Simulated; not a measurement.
# CaF2 (Fluorite, Fm-3m): modes against biaxial strain in the (001) plane, part 3 of 3

Wanted: the shifts of the zone-centre modes of CaF2 (Fluorite, Fm-3m) with strain.

DFT LDA, scalar-relativistic, plane waves, PAW; PAW set soft_1.

So far, highest optical mode at the zone centre (no LO-TO term) (cm⁻¹): step 4 (zone-centre response at rest) 339; step 6 (strain 4 %) 349.

### 8. Modes of this member: biaxial strain of -4 % in the (001) plane

The zone-centre modes follow for biaxial strain of -4 % in the (001) plane, with the response to a field.

input.yaml

```yaml
crystal:
  lattice:
    - [0.0, 2.5562581616, 2.7369711732]
    - [2.5562581616, 0.0, 2.7369711732]
    - [2.5562581616, 2.5562581616, 0.0]
  atoms:
    - { symbol: F, position: [0.25, 0.25, 0.25] }
    - { symbol: F, position: [0.75, 0.75, 0.75] }
    - { symbol: Ca, position: [0.0, 0.0, 0.0] }
kpoints:
  mp_grid: { grid: [8, 8, 8] }
hamiltonian:
  xc: lda
  pseudopotentials: { kind: paw, paw: { folder: soft_1 }, xc_functional: pbe }
scf:
  occupations: { method: fixed }
output:
  eigenvalues: true
phonons:
  method: dfpt
  dielectric: true
  rigid_motions: translations
```

The run is started by

```console
> dft run input.yaml --threads 4 --pin off --max-ram 10240MiB --backend cpu --events-out ev --progress --plain --runs-dir out
```

Numbers of over 12 decimals in the logs are rounded to 6 here.

What it wrote:

```text
[...]
Crystal: 3 atoms, lattice volume = 35.769 Å³
Basis set: ecut = 420 eV, 717 PW (Γ), exchange–correlation on 54×54×54 points (8 copies of the dense FFT grid, shifted against one another)
Bands: 16, of which v1, the nominal top of the filled ones, is band 12 counted from 1 (11 counted from 0)
Symmetry: 16 space group operations
k-points: 260 of 512 (irreducible under 1 space group operation, time reversal used)
[...]
optical modes at Γ + LO–TO along q̂ = [1.0000, 0.0000, 0.0000]:
      ω (cm⁻¹)  modes    IR ((D/Å)²/amu)
[...]
optical modes at Γ + LO–TO along q̂ = [0.0000, 1.0000, 0.0000]:
      ω (cm⁻¹)  modes    IR ((D/Å)²/amu)
[...]
optical modes at Γ + LO–TO along q̂ = [0.0000, 0.0000, 1.0000]:
      ω (cm⁻¹)  modes    IR ((D/Å)²/amu)
        310.27      2            13.0650
        327.80      1             0.0000
        390.38      2             0.0000
        529.17      1             7.3417
[key lines of the parts left out:]
SCF converged after 9 iterations
Free energy (F): -3366.581680 eV
Fermi energy:    4.447127 eV
```

The job ended after 70 s (4 threads of Intel Xeon at 2.50GHz (Skylake/Cascade Lake), shared host; peak memory 0.8 GiB; 3.7 min of CPU time).

Numbers from this step:

```
sum-rule residual before enforcement                    : 4.07e-5 eV/Å²
miss of the charge sum rule                             : 2.17e-5 e
highest optical mode at the zone centre (no LO-TO term) : 390.4 cm⁻¹
lowest optical zone-centre mode                         : 310.3 cm⁻¹
mean high-frequency dielectric constant                 : 2.412
largest Born charge (third of the trace)                : 2.397 e
mean static dielectric constant                         : 6.528
top of the zone-centre spectrum with the field          : 529.2 cm⁻¹
```

Without the LO-TO term. Patterns of degenerate modes are one choice out of their space. Modes at Γ, with each element's share of the kinetic energy:

| mode | frequency (cm⁻¹) | symmetry | F % | Ca % |
| --- | --- | --- | --- | --- |
| 1 | 0.0 | acoustic | 49 | 51 |
| 2 | 0.0 | acoustic | 49 | 51 |
| 3 | 0.0 | acoustic | 49 | 51 |
| 4 | 310.3 | Eu | 51 | 49 |
| 5 | 310.3 | Eu | 51 | 49 |
| 6 | 320.8 | A2u | 51 | 49 |
| 7 | 327.8 | B1g | 100 | 0 |
| 8 | 390.4 | Eg | 100 | 0 |
| 9 | 390.4 | Eg | 100 | 0 |

Transverse modes. Infrared lines, with heights relative to the strongest:

| position (cm⁻¹) | label | relative intensity |
| --- | --- | --- |
| 310 | Eu | 100 |
| 321 | A2u | 56 |
| 328 | B1g | 0.0 |
| 390 | Eg | 0.0 |

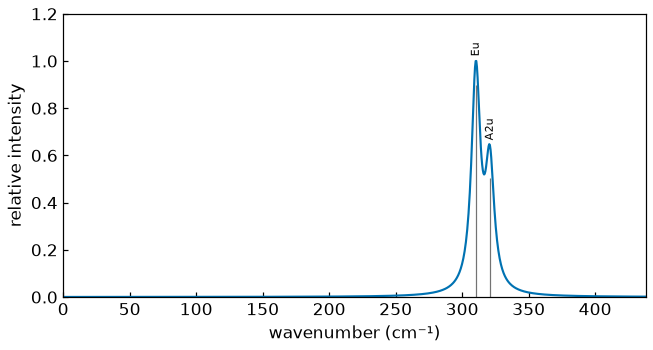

The infrared spectrum, broadened with Lorentzians of width 8 cm⁻¹; bars mark the lines.

Without the LO-TO term the lowest optical mode is real, 310 cm⁻¹, and the highest lies at 390.4 cm⁻¹.

For the highest optical mode at the zone centre (no LO-TO term), step 4 gave 339 cm⁻¹; this run, with strain -4 %, gives 390 cm⁻¹ (+15 %).

### 9. The series together

The members are set side by side, also those not shown above.

Stress is positive in compression; energies are extrapolated to zero smearing, and E0 is that at rest; the axis is the normal of the plane; the edges not held and the atoms are relaxed in each cell. State of the crystal along the series:

| strain (%) | in-plane stress (GPa) | free strain along [001] (%) | E - E0 (meV/atom) | gap on mesh (eV) | ε∞ along the axis | ε∞ across the axis, mean | ε0 along the axis | ε0 across the axis, mean | largest Born charge in size, a third of the trace (e) | top mode with the field, highest of q along x, y and z (cm⁻¹) |
| --- | --- | --- | --- | --- | --- | --- | --- | --- | --- | --- |
| -4 | 9.289 | 2.787 | 27.88 | 7.397 | 2.472 | 2.382 | 6.726 | 6.429 | 2.397 | 529.2 |
| -3 | 6.768 | 2.044 | 15.44 | 7.435 | 2.444 | 2.379 | 6.824 | 6.591 | 2.392 | 518.3 |
| -2 | 4.385 | 1.329 | 6.782 | 7.442 | 2.418 | 2.376 | 6.946 | 6.782 | 2.388 | 507.6 |
| -1 | 2.13 | 0.6442 | 1.68 | 7.422 | 2.393 | 2.373 | 7.094 | 7.006 | 2.384 | 497.1 |
| 0 | -0.008845 | 0 | 0 | 7.379 | 2.37 | 2.37 | 7.272 | 7.272 | 2.38 | 486.8 |
| 1 | -2.024 | -0.6215 | 1.651 | 7.222 | 2.347 | 2.367 | 7.479 | 7.583 | 2.377 | 480.3 |
| 2 | -3.93 | -1.203 | 6.347 | 7.055 | 2.326 | 2.364 | 7.721 | 7.952 | 2.374 | 473.5 |
| 3 | -5.73 | -1.748 | 14.06 | 6.882 | 2.306 | 2.361 | 8.002 | 8.391 | 2.371 | 466.4 |
| 4 | -7.424 | -2.256 | 24.54 | 6.705 | 2.287 | 2.359 | 8.327 | 8.92 | 2.368 | 459.1 |

Without the LO-TO term; optical modes are counted from below at rest and tracked from member to member by their patterns, and modes that stay within 0.3 cm⁻¹ of each other stand once; labels, where given, are those at rest, then, where named, those of the strained cell; the edges not held and the atoms are relaxed in each cell. Optical modes along the series:

| strain (%) | optical mode 1 T1u to A2u single part (cm⁻¹) | optical mode 2 T1u to Eu pair part (cm⁻¹) | optical mode 3 T2g to Eg pair part (cm⁻¹) | optical mode 4 T2g single part (cm⁻¹) |
| --- | --- | --- | --- | --- |
| -4 | 320.8 | 310.3 | 390.4 | 327.8 |
| -3 | 310.2 | 303.1 | 377.3 | 330.7 |
| -2 | 299.5 | 295.3 | 364.4 | 333.5 |
| -1 | 288.7 | 286.9 | 351.6 | 336.2 |
| 0 | 277.9 | 277.9 | 338.8 | 338.8 |
| 1 | 267 | 268.3 | 326.1 | 341.5 |
| 2 | 256.2 | 258.2 | 313.4 | 344.1 |
| 3 | 245.4 | 247.4 | 300.7 | 346.7 |
| 4 | 234.6 | 236.1 | 288 | 349.1 |

Value and slope at zero strain of a cubic (a lower polynomial where under five rows exist) through the rows within 2 % of rest. Slopes at rest:

| mode | frequency (cm⁻¹) | shift per percent of strain (cm⁻¹) | shift per GPa of compressive stress (cm⁻¹) |
| --- | --- | --- | --- |
| optical mode 1 T1u to A2u single part | 277.9 | -10.86 | 5.23 |
| optical mode 2 T1u to Eu pair part | 277.9 | -9.3 | 4.48 |
| optical mode 3 T2g to Eg pair part | 338.8 | -12.73 | 6.13 |
| optical mode 4 T2g single part | 338.8 | 2.65 | -1.28 |

### 10. Results

```
members                                                          : 9
highest optical mode at the zone centre (no LO-TO term), at rest : 338.8 cm⁻¹
biaxial modulus in the (001) plane                               : 208 GPa
optical mode 1 T1u to A2u single part, shift per percent         : -10.86 cm⁻¹
optical mode 2 T1u to Eu pair part, shift per percent            : -9.30 cm⁻¹
optical mode 3 T2g to Eg pair part, shift per percent            : -12.73 cm⁻¹
optical mode 4 T2g single part, shift per percent                : 2.65 cm⁻¹
```

The stress changes by 2.08 GPa for each percent, a biaxial modulus of 208 GPa in the (001) plane. For each percent the free edge responds with -0.63 %. The strain lowers the symmetry: the level at 338.8 cm⁻¹ splits, into 390.4 and 327.8 cm⁻¹ at -4 %. The fastest shift in the table of slopes is -12.7 cm⁻¹ for each percent (optical mode 3 T2g to Eg pair part), or 6.1 cm⁻¹ for each GPa of compressive stress. For small strain, the measured shift of a line that Raman or infrared light can see, divided by its slope, estimates the stress, if the state of stress is of this kind. For infrared-active modes these slopes hold for the transverse lines; longitudinal ones carry the field and shift otherwise. These are harmonic frequencies at zero temperature: anharmonic shifts, linewidths and thermal expansion are left out. The PAW files were made for PBE; the program adapts parts of them to the functional of the run, but their partial waves stay those of PBE, an approximation that was not tested in this session. Only the zone centre was solved, so an instability at another wavevector cannot show here.

[Logs are printed without paths, hosts, clocks, repeated set-up lines and the standing remarks that a program may print on its own settings, such as how far it seeks lower states.]

[Hosts, paths, dates, database ids (printed as entryN), source tags and the programs' standing remarks are cut or masked in the printed files.]
